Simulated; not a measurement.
# Run report: Sr2Bi3, single-point calculation

- system: Sr2Bi3 (Pnna, 20 atoms in the cell)
- method: DFT PBE, scalar-relativistic, plane waves, PAW, no spin polarisation

The structure derives from a Materials Project entry. It belongs to a series of runs on one base structure; here: structure listed in a database for this formula (Pnna, No. 52). Figures and captions count atoms from 1; the log counts them from 0 in places.

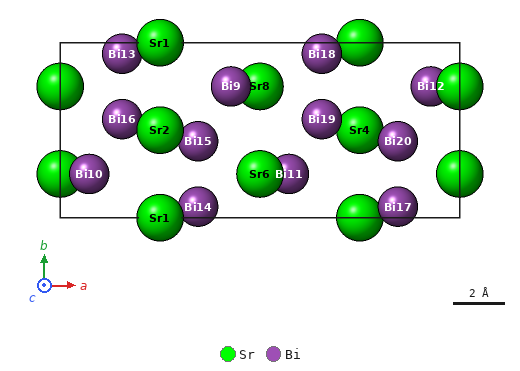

Fig. 1: The input geometry (spheres-only view of the cell of the calculation, along the c axis; atoms are numbered from 1 in the order of the input).

### Results in brief

- outcome: converged
- space group (tolerance 0.01 Å): Pnna (52)
- electrons treated: 260
- free energy: −177126.5287 eV
- Fermi energy: 8.812 eV
- gap on the k-point mesh: none (metallic)
- pressure: 0.42 GPa
- largest force (length of the vector): 0.129 eV/Å
- hardware: 4 threads of AMD EPYC (Zen 3), 192 GiB of memory available, shared host
- wall time: 64 s (CPU time 4.1 min)
- peak memory: 3 GiB

### Remarks

Spin–orbit coupling is left out, which matters for Bi.

### Input
```yaml
crystal:
  lattice:
    - [15.68021786, 0.0, 0.0]
    - [0.0, 6.86928099, 0.0]
    - [0.0, 0.0, 6.66097917]
  atoms:
    - { symbol: Sr, position: [0.25, 0.0, 0.94103069] }
    - { symbol: Sr, position: [0.25, 0.5, 0.55896931] }
    - { symbol: Sr, position: [0.75, 0.0, 0.05896931] }
    - { symbol: Sr, position: [0.75, 0.5, 0.44103069] }
    - { symbol: Sr, position: [0.99989653, 0.75, 0.75] }
    - { symbol: Sr, position: [0.50010347, 0.25, 0.75] }
    - { symbol: Sr, position: [0.00010347, 0.25, 0.25] }
    - { symbol: Sr, position: [0.49989653, 0.75, 0.25] }
    - { symbol: Bi, position: [0.42751201, 0.75, 0.75] }
    - { symbol: Bi, position: [0.07248799, 0.25, 0.75] }
    - { symbol: Bi, position: [0.57248799, 0.25, 0.25] }
    - { symbol: Bi, position: [0.92751201, 0.75, 0.25] }
    - { symbol: Bi, position: [0.15486802, 0.93679175, 0.42192839] }
    - { symbol: Bi, position: [0.34513198, 0.06320825, 0.42192839] }
    - { symbol: Bi, position: [0.34513198, 0.43679175, 0.07807161] }
    - { symbol: Bi, position: [0.15486802, 0.56320825, 0.07807161] }
    - { symbol: Bi, position: [0.84513198, 0.06320825, 0.57807161] }
    - { symbol: Bi, position: [0.65486802, 0.93679175, 0.57807161] }
    - { symbol: Bi, position: [0.65486802, 0.56320825, 0.92192839] }
    - { symbol: Bi, position: [0.84513198, 0.43679175, 0.92192839] }
basis:
  ecutwfc: 420
kpoints:
  mp_grid: { grid: [2, 4, 4] }
hamiltonian:
  xc: pbe
scf:
  occupations: { method: gaussian, width: 0.1 }
  lower_state_search: "off"
output:
  forces: true
  stress: true
  eigenvalues: true
```

Command:
```bash
dft run input.yaml --threads 4 --pin off --max-ram 10240MiB --backend cpu --events-out ev --progress --plain --runs-dir out
```

### What the program printed
```
Engine: dft, x86_64-unknown-linux-gnu
Pseudopotentials: kind: paw
Pseudopotential: Sr, paw, valence charge 10, recommended cutoff 420 eV (normal), Sr.paw
Pseudopotential: Bi, paw, valence charge 15, recommended cutoff 420 eV (normal), Bi.paw
Functional definition: PBE
  parameter kappa = 0.804
  parameter beta = 0.06672455060314922
  exchange = pbe_x(kappa = kappa, mu = beta*pi^2/3)
  correlation = pbe_c(beta = beta)
Crystal: 20 atoms, lattice volume = 717.466 Å³
Basis set: ecut = 420 eV, 14041 PW (Γ), exchange–correlation on 216×96×90 points (8 copies of the dense FFT grid, shifted against one another)
Bands: 156, of which v1, the nominal top of the filled ones, is band 130 counted from 1 (129 counted from 0)
Symmetry: 8 space group operations
Space group: Pnna (ITA 52), of the structure as read, at distance tolerance 9.0e-5 Å
k-points: 18 of 32
Non-local potential: Sr, projectors of the file, l = 0: 3, l = 1: 2, l = 2: 2
Non-local potential: Bi, projectors of the file, l = 0: 2, l = 1: 2, l = 2: 2, l = 3: 2
PAW form: soft (Blöchl's): semilocal exchange-correlation on the pseudo side does not see the compensation charge
PAW one-centre angular grid: Sr, 110 points (default); XC on 64 Gauss nodes
PAW one-centre angular grid: Bi, 590 points (default); XC on 64 Gauss nodes
Initial density: superposition of atomic densities (neutral atoms: chi_scale 0, normalization atom), corrected by the library's trained network
Initial wavefunctions: pseudopotential atomic-orbital guess
Functional: x = pbe(κ = 0.804, μ = 0.2195149727645171), c = pbe(β = 0.06672455060314922)
SCF iter   1: F=—  HF=-177126.528187 eV  |F-HF|=—  |Δ(HF+E_count)|=         —  Δρ=1.31e-3  dr2=2.12e-2  ethr=1.77e-3  ⟨swp⟩=9.7  Hψ=13481  notcnv=0  defer=22
preconditioner: auto → Kerker (q_TF=auto, 2.304 Å⁻¹)  [metal: Δε(μ)=0.088 eV  Ē_g=6.848 eV  σ=0.100 eV  W_gap=0.40  n_scr=158 (ndim 8)  ℏωp=12.1 eV  f_vac=0.000  D(μ)=6.81/eV (n_scr^D=26)]
SCF iter   2: F=—  HF=-177126.530635 eV  |F-HF|=—  |Δ(HF+E_count)|=   2.45e-3  Δρ=9.23e-4  dr2=1.67e-2  ethr=8.16e-6  ⟨swp⟩=3.0  Hψ=6077  notcnv=0  defer=29
SCF iter   3: F=—  HF=-177126.529674 eV  |F-HF|=—  |Δ(HF+E_count)|=   9.62e-4  Δρ=4.62e-4  dr2=5.19e-3  ethr=6.41e-6  ⟨swp⟩=2.0  Hψ=2992  notcnv=0  defer=29
SCF iter   4: F=—  HF=-177126.528804 eV  |F-HF|=—  |Δ(HF+E_count)|=   8.70e-4  Δρ=1.65e-4  dr2=2.48e-4  ethr=1.99e-6  ⟨swp⟩=2.0  Hψ=3159  notcnv=0  defer=29
SCF iter   5: F=—  HF=-177126.528812 eV  |F-HF|=—  |Δ(HF+E_count)|=   8.43e-6  Δρ=6.67e-5  dr2=4.96e-5  ethr=9.55e-8  ⟨swp⟩=3.0  Hψ=5159  notcnv=0  defer=29
SCF iter   6: F=—  HF=-177126.528740 eV  |F-HF|=—  |Δ(HF+E_count)|=   7.22e-5  Δρ=1.85e-5  dr2=4.60e-6  ethr=1.91e-8  ⟨swp⟩=2.1  Hψ=4612  notcnv=0  defer=29
SCF iter   7: F=—  HF=-177126.528739 eV  |F-HF|=—  |Δ(HF+E_count)|=   8.08e-7  Δρ=8.82e-6  dr2=9.58e-7  ethr=1.77e-9  ⟨swp⟩=2.1  Hψ=3144  notcnv=0  defer=29
SCF iter   8: F=—  HF=-177126.528739 eV  |F-HF|=—  |Δ(HF+E_count)|=   2.25e-7  Δρ=3.59e-6  dr2=1.38e-7  ethr=3.69e-10  ⟨swp⟩=2.9  Hψ=4995  notcnv=0  defer=29
SCF iter   9: F=-177126.528739 eV  HF=-177126.528739 eV  |F-HF|=9.17e-9  |Δ(HF+E_count)|=   4.03e-8  Δρ=1.03e-6  dr2=1.34e-8  ethr=3.85e-11  ⟨swp⟩=13.6  Hψ=14456  notcnv=0
SCF 1 converged in 9 iterations: F = -177126.528739 eV  dr2 = 1.34e-8
  greatest PAW one-centre occupation: 0.987 electrons in one spin orbital (limit 2), on the Bi atom at site 18 (counted from 0), in its partial waves of l = 2
SCF converged after 9 iterations
Free energy (F): -177126.528739 eV
Harris-Foulkes:  -177126.528739 eV  (|F-HF|=9.17e-9)
Internal energy: -177126.494649 eV  (E = F + TS)
E sigma→0 (E₀):  -177126.511694 eV
Entropy (-TS):   -0.034090 eV (-1.704 meV/atom)
Fermi energy:    8.811521 eV
--- Per-component energies (eV) ---
  E_band       = -2123.735480
  E_kinetic    = 5595.574820
  E_local      = -24735.559776  (includes V_loc(G=0)·N_el)
  E_nonlocal   = 8315.425936
  E_hartree    = 7742.948577
  E_xc         = -3198.201959
  E_vxc        = -3024.351028  (∫ρ·V_xc dr)
  E_paw        = -149519.024359  (= ΣΔE_a)
  E_vpaw       = -3760.712596  (= ΣTr[D̂ρ^β])
  E_aug_tail   = -0.005283  (compensation charges beyond the density's cutoff)
  E_ewald      = -21327.652604
  E_smearing   = -0.034090  (= −TS)
  E_closure    = -0.000000  (closes the sum)
  Σ components = -177126.528739   (vs F -177126.528739, Δ=0.00e0)
--- Forces (eV/Å), atoms counted from 1 ---
  atom   1  Sr     0.00000000     0.00000000    -0.01836580
  atom   2  Sr     0.00000000     0.00000000     0.01836580
  atom   3  Sr    -0.00000000     0.00000000     0.01836580
  atom   4  Sr    -0.00000000     0.00000000    -0.01836580
  atom   5  Sr     0.00625194     0.00000000     0.00000000
  atom   6  Sr    -0.00625194     0.00000000     0.00000000
  atom   7  Sr    -0.00625194     0.00000000    -0.00000000
  atom   8  Sr     0.00625194     0.00000000    -0.00000000
  atom   9  Bi     0.12895532     0.00000000     0.00000000
  atom  10  Bi    -0.12895532     0.00000000     0.00000000
  atom  11  Bi    -0.12895532     0.00000000    -0.00000000
  atom  12  Bi     0.12895532     0.00000000    -0.00000000
  atom  13  Bi    -0.10402637     0.01277877    -0.00462593
  atom  14  Bi     0.10402637    -0.01277877    -0.00462593
  atom  15  Bi     0.10402637     0.01277877     0.00462593
  atom  16  Bi    -0.10402637    -0.01277877     0.00462593
  atom  17  Bi     0.10402637    -0.01277877     0.00462593
  atom  18  Bi    -0.10402637     0.01277877     0.00462593
  atom  19  Bi    -0.10402637    -0.01277877    -0.00462593
  atom  20  Bi     0.10402637     0.01277877    -0.00462593
  max |Σ_I F_I| component: 5.55e-17 eV/Å
--- Stress (GPa, compression-positive) ---
        0.501215       0.000000      -0.000000
        0.000000       0.365342       0.000000
       -0.000000       0.000000       0.384094
  P = ⅓ Tr σ = 0.4169 GPa (4.169 kbar)
--- Band table (eV; the first three rows and the last of 18) ---
  k-point 0: bands = ["-26.7771", "-26.7769", "-26.7717", "-26.7717", "-26.7638", "-26.7635", "-26.7617", "-26.7617", "-13.6886", "-13.6886", "-13.6509", "-13.6471", "-13.5935", "-13.5921", "-13.5902", "-13.5885", "-13.5573", "-13.5562", "-13.5547", "-13.5539", "-13.5499", "-13.5498", "-13.4798", "-13.4731", "-13.4559", "-13.4554", "-13.4495", "-13.4492", "-13.4449", "-13.4435", "-13.4338", "-13.4332", "-13.4310", "-13.4302", "-13.4295", "-13.4278", "-13.4274", "-13.4257", "-13.4245", "-13.4233", "-13.4232", "-13.4225", "-13.3914", "-13.3896", "-13.3576", "-13.3575", "-13.3485", "-13.3467", "-13.2336", "-13.2319", "-13.2317", "-13.2303", "-13.2195", "-13.2194", "-13.2178", "-13.2153", "-13.1775", "-13.1774", "-13.1763", "-13.1762", "-13.1050", "-13.1041", "-13.1032", "-13.1022", "-13.0804", "-13.0804", "-13.0797", "-13.0794", "-8.8597", "-8.8586", "-8.8464", "-8.8425", "-8.8416", "-8.8410", "-8.8360", "-8.8193", "-8.8081", "-8.8072", "-8.8023", "-8.8001", "-8.7933", "-8.7920", "-8.7819", "-8.7819", "-8.7756", "-8.7713", "-8.7693", "-8.7682", "-8.7670", "-8.7603", "-8.7543", "-8.7529", "-2.8452", "-2.5756", "-2.0671", "-1.7983", "-1.7898", "-1.5336", "-1.1288", "-0.9437", "-0.8683", "-0.5043", "-0.4988", "-0.4039", "5.0936", "5.9419", "5.9709", "6.0348", "6.3105", "6.4933", "6.5218", "6.5726", "6.7787", "6.9466", "6.9940", "7.0140", "7.1684", "7.2137", "7.2449", "7.4476", "7.4496", "7.4666", "7.4958", "7.6304", "7.6532", "7.6702", "7.7162", "7.8786", "7.9772", "8.0623", "8.1208", "8.7840", "9.7626", "9.9001", "9.9335", "10.0473", "10.5002", "10.6188", "11.2852", "11.2944", "11.4313", "11.4728", "11.5019", "11.6701", "11.7552", "11.7606", "11.7907", "11.8153", "12.0852", "12.3273", "12.3452", "12.4438", "12.5550", "12.6460", "12.6514", "12.6696"]
  k-point 1: bands = ["-26.7770", "-26.7768", "-26.7718", "-26.7718", "-26.7635", "-26.7633", "-26.7620", "-26.7620", "-13.6890", "-13.6889", "-13.6502", "-13.6477", "-13.5929", "-13.5919", "-13.5880", "-13.5867", "-13.5605", "-13.5598", "-13.5559", "-13.5552", "-13.5468", "-13.5467", "-13.4784", "-13.4737", "-13.4577", "-13.4573", "-13.4501", "-13.4498", "-13.4445", "-13.4435", "-13.4340", "-13.4333", "-13.4292", "-13.4291", "-13.4289", "-13.4279", "-13.4277", "-13.4263", "-13.4231", "-13.4225", "-13.4205", "-13.4201", "-13.3938", "-13.3924", "-13.3563", "-13.3563", "-13.3496", "-13.3483", "-13.2325", "-13.2308", "-13.2307", "-13.2292", "-13.2206", "-13.2204", "-13.2191", "-13.2171", "-13.1780", "-13.1780", "-13.1772", "-13.1772", "-13.1046", "-13.1040", "-13.1028", "-13.1021", "-13.0803", "-13.0802", "-13.0798", "-13.0794", "-8.8541", "-8.8541", "-8.8456", "-8.8430", "-8.8414", "-8.8311", "-8.8268", "-8.8170", "-8.8155", "-8.8142", "-8.8124", "-8.7965", "-8.7965", "-8.7916", "-8.7911", "-8.7901", "-8.7780", "-8.7760", "-8.7744", "-8.7730", "-8.7629", "-8.7599", "-8.7565", "-8.7525", "-2.7166", "-2.4876", "-1.9619", "-1.9514", "-1.9142", "-1.4918", "-1.1457", "-0.9736", "-0.8607", "-0.8563", "-0.2491", "-0.1147", "5.2068", "5.6593", "5.7123", "5.7713", "5.8044", "5.9969", "6.1298", "6.6198", "6.6219", "6.7078", "6.7943", "6.8244", "7.1119", "7.1339", "7.2897", "7.3266", "7.4411", "7.5287", "7.7216", "7.7670", "7.9271", "7.9586", "8.1715", "8.2831", "8.3150", "8.6221", "9.0747", "9.3160", "9.7626", "10.0784", "10.1618", "10.2957", "10.3144", "10.5809", "10.7872", "10.9653", "11.2193", "11.3104", "11.3615", "11.4519", "11.5662", "11.7126", "11.7232", "11.7255", "12.0203", "12.1447", "12.3309", "12.4084", "12.4262", "12.4524", "12.6055", "12.7577"]
  k-point 2: bands = ["-26.7767", "-26.7767", "-26.7720", "-26.7720", "-26.7628", "-26.7628", "-26.7626", "-26.7626", "-13.6892", "-13.6892", "-13.6489", "-13.6489", "-13.5922", "-13.5922", "-13.5852", "-13.5852", "-13.5617", "-13.5617", "-13.5569", "-13.5569", "-13.5454", "-13.5454", "-13.4757", "-13.4757", "-13.4593", "-13.4593", "-13.4505", "-13.4505", "-13.4437", "-13.4437", "-13.4334", "-13.4334", "-13.4283", "-13.4283", "-13.4282", "-13.4282", "-13.4273", "-13.4273", "-13.4219", "-13.4219", "-13.4169", "-13.4169", "-13.3965", "-13.3965", "-13.3542", "-13.3542", "-13.3512", "-13.3512", "-13.2303", "-13.2303", "-13.2285", "-13.2285", "-13.2214", "-13.2214", "-13.2203", "-13.2203", "-13.1784", "-13.1784", "-13.1784", "-13.1784", "-13.1041", "-13.1041", "-13.1022", "-13.1022", "-13.0800", "-13.0800", "-13.0797", "-13.0797", "-8.8488", "-8.8488", "-8.8370", "-8.8370", "-8.8340", "-8.8340", "-8.8280", "-8.8280", "-8.8121", "-8.8121", "-8.8071", "-8.8071", "-8.8061", "-8.8061", "-8.7865", "-8.7865", "-8.7845", "-8.7845", "-8.7791", "-8.7791", "-8.7614", "-8.7614", "-8.7543", "-8.7543", "-2.4436", "-2.4436", "-2.1165", "-2.1165", "-1.6571", "-1.6571", "-1.1818", "-1.1818", "-0.8072", "-0.8072", "-0.0350", "-0.0350", "5.3787", "5.3787", "5.4369", "5.4369", "5.6274", "5.6274", "6.1612", "6.1612", "6.5561", "6.5561", "6.7267", "6.7267", "7.1002", "7.1002", "7.3295", "7.3295", "7.3783", "7.3783", "7.9755", "7.9755", "8.2634", "8.2634", "8.2895", "8.2895", "9.2235", "9.2235", "9.7464", "9.7464", "9.9790", "9.9790", "10.2437", "10.2437", "10.2960", "10.2960", "10.9358", "10.9358", "11.0536", "11.0536", "11.0926", "11.0926", "11.6290", "11.6290", "11.8862", "11.8862", "12.1359", "12.1359", "12.3553", "12.3553", "12.3776", "12.3776", "12.5730", "12.5730"]
  k-point 17: bands = ["-26.7744", "-26.7744", "-26.7743", "-26.7743", "-26.7628", "-26.7628", "-26.7625", "-26.7625", "-13.6732", "-13.6732", "-13.6719", "-13.6719", "-13.5917", "-13.5917", "-13.5891", "-13.5891", "-13.5548", "-13.5548", "-13.5545", "-13.5545", "-13.5161", "-13.5161", "-13.5132", "-13.5132", "-13.4545", "-13.4545", "-13.4542", "-13.4542", "-13.4387", "-13.4387", "-13.4364", "-13.4364", "-13.4281", "-13.4281", "-13.4255", "-13.4255", "-13.4253", "-13.4253", "-13.4250", "-13.4250", "-13.4057", "-13.4057", "-13.4051", "-13.4051", "-13.3521", "-13.3521", "-13.3511", "-13.3511", "-13.2327", "-13.2327", "-13.2315", "-13.2315", "-13.2192", "-13.2192", "-13.2162", "-13.2162", "-13.1791", "-13.1791", "-13.1787", "-13.1787", "-13.1030", "-13.1030", "-13.1028", "-13.1028", "-13.0804", "-13.0804", "-13.0803", "-13.0803", "-8.8821", "-8.8821", "-8.8621", "-8.8621", "-8.8474", "-8.8474", "-8.8363", "-8.8363", "-8.8041", "-8.8041", "-8.7990", "-8.7990", "-8.7808", "-8.7808", "-8.7795", "-8.7795", "-8.7767", "-8.7767", "-8.7732", "-8.7732", "-8.7569", "-8.7569", "-8.7513", "-8.7513", "-2.3266", "-2.3266", "-2.2286", "-2.2286", "-1.2438", "-1.2438", "-1.2096", "-1.2096", "-0.8396", "-0.8396", "-0.4846", "-0.4846", "5.2551", "5.2551", "5.5463", "5.5463", "5.7584", "5.7584", "5.8435", "5.8435", "6.8109", "6.8109", "6.9752", "6.9752", "7.1792", "7.1792", "7.2616", "7.2616", "8.1235", "8.1235", "8.1492", "8.1492", "8.1982", "8.1982", "8.3731", "8.3731", "8.5947", "8.5947", "8.7051", "8.7051", "9.6156", "9.6156", "10.3079", "10.3079", "10.9299", "10.9299", "10.9310", "10.9310", "11.2549", "11.2549", "11.4536", "11.4536", "11.5621", "11.5621", "11.6493", "11.6493", "12.0481", "12.0481", "12.0877", "12.0877", "12.3651", "12.3651", "12.4445", "12.4445"]
```

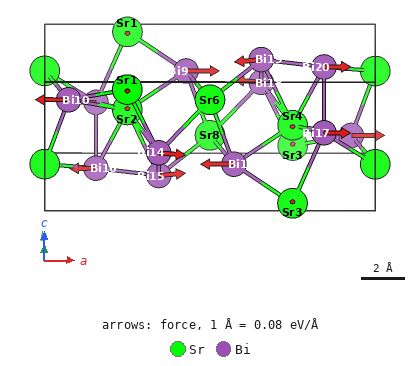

Fig. 2: Forces on the atoms as red arrows (ball-and-stick view of the cell of the calculation, seen at an oblique angle; atoms are numbered from 1 in the order of the input); the smallest are left out. The largest act on Bi9, Bi10, Bi11, Bi12 (0.13 eV/Å); Bi13, Bi14, Bi15, Bi16, Bi17, Bi18 and 2 more (0.10 eV/Å). The geometry is not a stationary point of this energy.

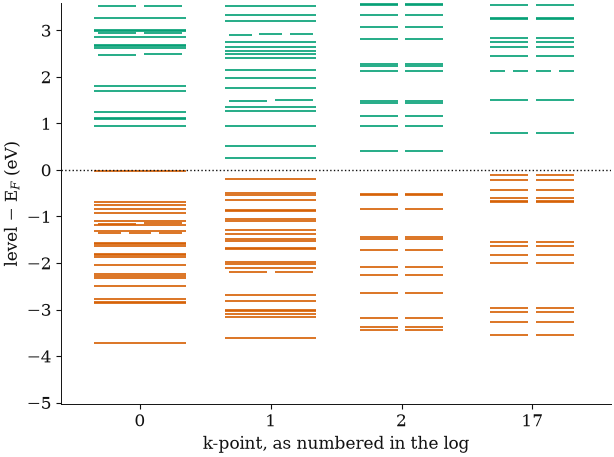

Fig. 3: Kohn–Sham levels near the Fermi level (dotted) at the few k-points that the log prints; levels within 0.02 eV of each other stand side by side. The system is metallic on the full mesh.
